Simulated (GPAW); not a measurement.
# XANES of SrNbO₃ at the O K edge

SrNbO₃, cubic, space group Pm3̄m (No. 221), a = 4.070 Å. The absorbing O atom has two Nb at 2.03 Å as nearest neighbours. GPAW gave the spectrum, with LDA and dipole transitions into the empty bands. One of the 20 atoms of the repeated cell carries a core hole, and the excited electron sits in the lowest empty state. Each line is drawn as a Gaussian of 0.9 eV full width that widens to 3.5 eV at 25 eV.

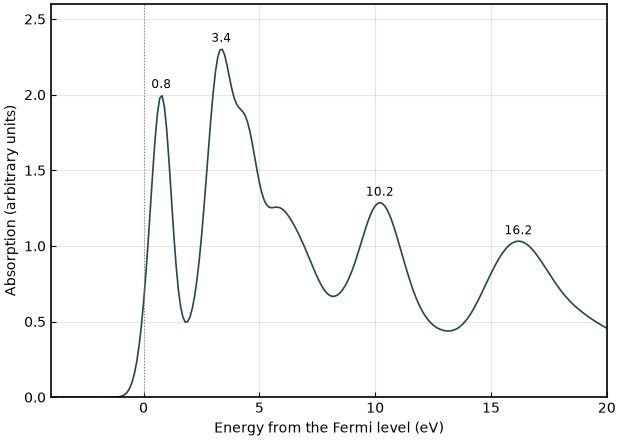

Since the electron starts in a 1s level, only empty states of p character at the O atom show. The strongest maximum lies 3.4 eV above the Fermi level; further maxima stand at 0.8 eV, 10.2 eV and 16.2 eV (87 %, 56 % and 45 % of its height). It climbs through half its greatest height at 0.3 eV. The cell is small for a core hole: its images are 7.0 Å away. The cell is a computed one, so distances may differ a little from measured ones.

Run times and hardware (GPAW, LDA, SrNbO3, cutoff 500 eV), all on 4 MPI ranks of Arm Neoverse V1, shared host:

| run | atoms | k-mesh | spectrum's k-mesh | empty bands | core hole | wall time |
| --- | --- | --- | --- | --- | --- | --- |
| SCF | 5 | 6×6×6 | – | – | – | 14 s |
| core-level spectrum | 20 | 4×4×4 | 6×6×6 | 183 | XCH | 12 min |
